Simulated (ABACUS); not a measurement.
Band-structure run, with input and output: FeSi2 (part 1 of 2)

FeSi2 (P4/mmm, 3 atoms in the cell), computed with Kohn-Sham DFT of a periodic cell, PBEsol, GBRV ultrasoft 1.5 PBE, spin-polarised (ABACUS 3.10.1).

The structure derives from an entry of the Crystallography Open Database. It belongs to a series of runs on one base structure; here: bands on the converged density.

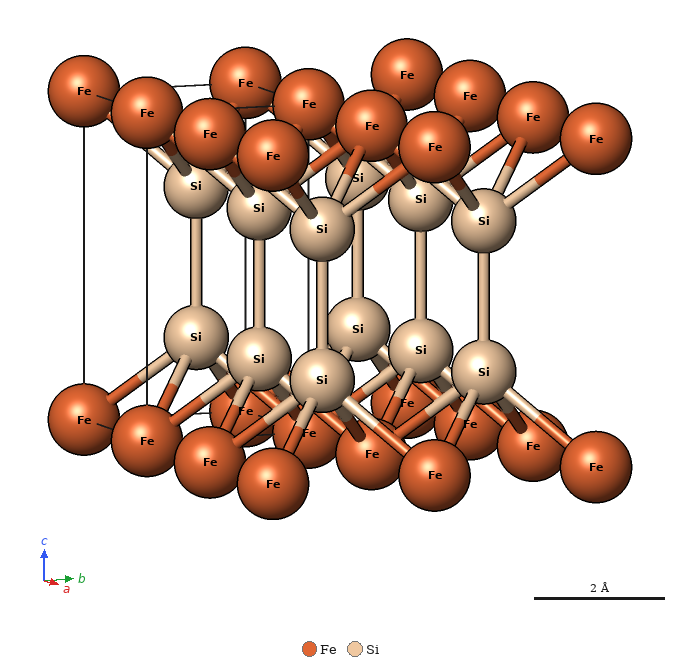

Fig. 1: The structure as given in the input (ball-and-stick view of the cell of the calculation, repeated 3 × 2 × 1, seen slightly off an axis).

### Summary

```json
{"quantity": "outcome", "value": "converged"}
{"quantity": "space group (tolerance 0.01 Å)", "value": "P4/mmm (123)"}
{"quantity": "electrons treated", "value": "24"}
{"quantity": "Fermi energy of the self-consistent step", "value": "14.114 eV"}
{"quantity": "net moment of the cell", "value": "0.00 μB"}
{"quantity": "integrated absolute moment", "value": "0.00 μB"}
{"quantity": "hardware", "value": "4 threads of Intel Xeon (Sapphire Rapids), 16 GiB of memory available, shared host"}
```

### Input
```
INPUT_PARAMETERS
suffix              FeSi2
calculation         nscf
basis_type          pw
pseudo_dir          ./
symmetry            -1
dft_functional      pbesol
ecutwfc             40.0
pseudo_rcut         10
nspin               2
nbands              24
ks_solver           dav
smearing_method     fd
smearing_sigma      0.00367493
scf_thr             1e-08
scf_nmax            100
mixing_type         broyden
mixing_beta         0.4
ecutrho             320.0
init_chg            file
pw_diag_thr         1e-07
out_band            1
kpar                4
```

### File STRU
```
ATOMIC_SPECIES
Fe 55.8450 fe_pbe_v1.5.uspp.F.UPF
Si 28.0850 si_pbe_v1.uspp.F.UPF

LATTICE_CONSTANT
1.8897261246

LATTICE_VECTORS
2.6840000000 0.0000000000 0.0000000000
0.0000000000 2.6840000000 0.0000000000
0.0000000000 0.0000000000 5.1280000000

ATOMIC_POSITIONS
Direct

Fe
0.0
1
0.0000000000 0.0000000000 0.0000000000 1 1 1 mag 3

Si
0.0
2
0.5000000000 0.5000000000 0.7300000000 1 1 1 mag 0
0.5000000000 0.5000000000 0.2700000000 1 1 1 mag 0
```

### File KPT
```
K_POINTS
12
Line
0.00000000 0.00000000 0.00000000 10 // G
0.00000000 0.50000000 0.00000000 10 // X
0.50000000 0.50000000 0.00000000 10 // M
0.00000000 0.00000000 0.00000000 10 // G
0.00000000 0.00000000 0.50000000 10 // Z
0.00000000 0.50000000 0.50000000 10 // R
0.50000000 0.50000000 0.50000000 10 // A
0.00000000 0.00000000 0.50000000 1 // Z
0.00000000 0.50000000 0.00000000 10 // X
0.00000000 0.50000000 0.50000000 1 // R
0.50000000 0.50000000 0.00000000 10 // M
0.50000000 0.50000000 0.50000000 1 // A
```

Run as:
```bash
OMP_NUM_THREADS=1 mpirun -np 4 abacus > log
```

### The program's output
```
ABACUS v3.10.1

               Atomic-orbital Based Ab-initio Computation at UStc

 ------------------------------------------------------------------------------------

 READING GENERAL INFORMATION
                           global_out_dir = OUT.FeSi2/
                           global_in_card = INPUT
                               pseudo_dir = ./
                              orbital_dir =
                                    DSIZE = 4
                                    GSIZE = 1

 READING UNITCELL INFORMATION
                                    ntype = 2
                  lattice constant (Bohr) = 1.88973
              lattice constant (Angstrom) = 1

 READING ATOM TYPE 1
                               atom label = Fe
                      L=0, number of zeta = 1
                      L=1, number of zeta = 1
                      L=2, number of zeta = 1
             number of atom for this type = 1
               magnetization of element 1 = 3

 READING ATOM TYPE 2
                               atom label = Si
                      L=0, number of zeta = 1
                      L=1, number of zeta = 1
                      L=2, number of zeta = 1
             number of atom for this type = 2
               magnetization of element 2 = 0

                        TOTAL ATOM NUMBER = 3
DIRECT COORDINATES
    atom                   x                   y                   z     mag                  vx                  vy                  vz
taud_Fe1            0.0000000000        0.0000000000        0.0000000000  3.0000        0.0000000000        0.0000000000        0.0000000000
taud_Si1            0.5000000000        0.5000000000        0.7300000000  0.0000        0.0000000000        0.0000000000        0.0000000000
taud_Si2            0.5000000000        0.5000000000        0.2700000000  0.0000        0.0000000000        0.0000000000        0.0000000000

                          Volume (Bohr^3) = 249.293
                             Volume (A^3) = 36.9413

 Lattice vectors: (Cartesian coordinate: in unit of a_0)
               +2.684                  +0                  +0
                   +0              +2.684                  +0
                   +0                  +0              +5.128
 Reciprocal vectors: (Cartesian coordinate: in unit of 2 pi/a_0)
            +0.372578                  -0                  +0
                   -0           +0.372578                  -0
                   +0                  -0           +0.195008
 The esolver type has been set to : ksdft_pw

                PAO radial cut off (Bohr) = 10

 Read in pseudopotential file is fe_pbe_v1.5.uspp.F.UPF
                     pseudopotential type = US
          exchange-correlation functional = PBE
                 nonlocal core correction = 1
                        valence electrons = 16
                                     lmax = 2
                           number of zeta = 5
                     number of projectors = 6
                           L of projector = 0
                           L of projector = 0
                           L of projector = 1
                           L of projector = 1
                           L of projector = 2
                           L of projector = 2
 XC functional updated to : pbesol
          exchange-correlation functional = PBESOL
                PAO radial cut off (Bohr) = 10

 Read in pseudopotential file is si_pbe_v1.uspp.F.UPF
                     pseudopotential type = US
          exchange-correlation functional = PBE
                 nonlocal core correction = 1
                        valence electrons = 4
                                     lmax = 2
                           number of zeta = 2
                     number of projectors = 6
                           L of projector = 0
                           L of projector = 0
                           L of projector = 1
                           L of projector = 1
                           L of projector = 2
                           L of projector = 2
 XC functional updated to : pbesol
          exchange-correlation functional = PBESOL
     initial pseudo atomic orbital number = 21
 The readin total magnetization is 3

 SETUP THE ELECTRONS NUMBER
            electron number of element Fe = 16
      total electron number of element Fe = 16
            electron number of element Si = 4
      total electron number of element Si = 8
            AUTOSET number of electrons:  = 24
                           occupied bands = 12
                                   NBANDS = 24
                                   NLOCAL = 27

%%%%%%%%%%%%%%%%%%%%%%%%%%%%%%%%%%%%%%%%%%%%%%%%%%%%%%%%%%%%%%%%%%%%%%%%%%%%%%%%%%%%%%%%%%%%%%%%%%%%%%%%%%
 Warning: the number of valence electrons in pseudopotential > 8 for Fe: [Ar] 3d6 4s2
 Pseudopotentials with additional electrons can yield (more) accurate outcomes, but may be less efficient.
 If you're confident that your chosen pseudopotential is appropriate, you can safely ignore this warning.
%%%%%%%%%%%%%%%%%%%%%%%%%%%%%%%%%%%%%%%%%%%%%%%%%%%%%%%%%%%%%%%%%%%%%%%%%%%%%%%%%%%%%%%%%%%%%%%%%%%%%%%%%%

 SETUP THE PLANE WAVE BASIS
 energy cutoff for charge/potential (unit:Ry) = 160
            fft grid for charge/potential = [ 24, 24, 40 ]
                        fft grid division = [ 1, 1, 1 ]
        big fft grid for charge/potential = [ 30, 30, 60 ]
                                     nbxx = 54000
                                     nrxx = 23040

 SETUP PLANE WAVES FOR CHARGE/POTENTIAL
                    number of plane waves = 8523
                         number of sticks = 333

 PARALLEL PW FOR CHARGE/POTENTIAL
     PROC   COLUMNS(POT)             PW
        1            333           8523
 --------------- sum -------------------
        1            333           8523
                            number of |g| = 642
                                  max |g| = 14.4631
                                  min |g| = 0

 energy cutoff for dense charge/potential (unit:Ry) = 320
      fft grid for dense charge/potential = [ 30, 30, 60 ]
                                     nrxx = 54000

 SETUP PLANE WAVES FOR dense CHARGE/POTENTIAL
                    number of plane waves = 24159
                         number of sticks = 665

 PARALLEL PW FOR dense CHARGE/POTENTIAL
     PROC   COLUMNS(POT)             PW
        1            665          24159
 --------------- sum -------------------
        1            665          24159
                            number of |g| = 1625
                                  max |g| = 28.9357
                                  min |g| = 0

----------- Double Check Mixing Parameters Begin ------------
mixing_type: broyden
mixing_beta: 0.4
mixing_gg0: 1
mixing_gg0_min: 0.1
mixing_beta_mag: 1.6
mixing_gg0_mag: 0
mixing_ndim: 8
----------- Double Check Mixing Parameters End ------------

 SETUP K-POINTS
                                    nspin = 2
                                   nkstot = 93
K-POINTS DIRECT COORDINATES
 KPOINTS    DIRECT_X    DIRECT_Y    DIRECT_Z  WEIGHT
       1  0.00000000  0.00000000  0.00000000  1.0000
       2  0.00000000  0.05000000  0.00000000  1.0000
       3  0.00000000  0.10000000  0.00000000  1.0000
       4  0.00000000  0.15000000  0.00000000  1.0000
       5  0.00000000  0.20000000  0.00000000  1.0000
       6  0.00000000  0.25000000  0.00000000  1.0000
       7  0.00000000  0.30000000  0.00000000  1.0000
       8  0.00000000  0.35000000  0.00000000  1.0000
       9  0.00000000  0.40000000  0.00000000  1.0000
      10  0.00000000  0.45000000  0.00000000  1.0000
      11  0.00000000  0.50000000  0.00000000  1.0000
      12  0.05000000  0.50000000  0.00000000  1.0000
      13  0.10000000  0.50000000  0.00000000  1.0000
      14  0.15000000  0.50000000  0.00000000  1.0000
      15  0.20000000  0.50000000  0.00000000  1.0000
      16  0.25000000  0.50000000  0.00000000  1.0000
      17  0.30000000  0.50000000  0.00000000  1.0000
      18  0.35000000  0.50000000  0.00000000  1.0000
      19  0.40000000  0.50000000  0.00000000  1.0000
      20  0.45000000  0.50000000  0.00000000  1.0000
      21  0.50000000  0.50000000  0.00000000  1.0000
      22  0.45000000  0.45000000  0.00000000  1.0000
      23  0.40000000  0.40000000  0.00000000  1.0000
      24  0.35000000  0.35000000  0.00000000  1.0000
      25  0.30000000  0.30000000  0.00000000  1.0000
      26  0.25000000  0.25000000  0.00000000  1.0000
      27  0.20000000  0.20000000  0.00000000  1.0000
      28  0.15000000  0.15000000  0.00000000  1.0000
      29  0.10000000  0.10000000  0.00000000  1.0000
      30  0.05000000  0.05000000  0.00000000  1.0000
[... 63 further k points ...]

           k-point number in this process = 24
       minimum distributed K point number = 23
                             nks(nspin=2) = 48
                          nkstot(nspin=2) = 186

[... K-POINTS CARTESIAN COORDINATES: 48 rows ...]

[... K-POINTS DIRECT COORDINATES: 48 rows ...]

 SETUP PLANE WAVES FOR WAVE FUNCTIONS
     energy cutoff for wavefunc (unit:Ry) = 40
              fft grid for wave functions = [ 24, 24, 40 ]
                    number of plane waves = 1563
                         number of sticks = 101

 PARALLEL PW FOR WAVE FUNCTIONS
     PROC   COLUMNS(POT)             PW
        1            101           1563
 --------------- sum -------------------
        1            101           1563

 SETUP NONLOCAL PSEUDOPOTENTIALS IN PLANE WAVE BASIS
 Fe non-local projectors:
 projector 1 L=0
 projector 2 L=0
 projector 3 L=1
 projector 4 L=1
 projector 5 L=2
 projector 6 L=2
 Si non-local projectors:
 projector 1 L=0
 projector 2 L=0
 projector 3 L=1
 projector 4 L=1
 projector 5 L=2
 projector 6 L=2
      TOTAL NUMBER OF NONLOCAL PROJECTORS = 54

 Init Non-Local PseudoPotential table :
 Init Non-Local-Pseudopotential done.

                                     npwx = 1088

 Make real space PAO into reciprocal space.
       max mesh points in Pseudopotential = 717
     dq(describe PAO in reciprocal space) = 0.01
                                    max q = 763

 number of pseudo atomic orbitals for Fe is 5
WARNING: norm of atomic wavefunction # 4 of atomic type Fe is 0.999999, renormalized
WARNING: norm of atomic wavefunction # 5 of atomic type Fe is 0.999923, renormalized

 number of pseudo atomic orbitals for Si is 2
WARNING: norm of atomic wavefunction # 2 of atomic type Si is 0.999833, renormalized
```
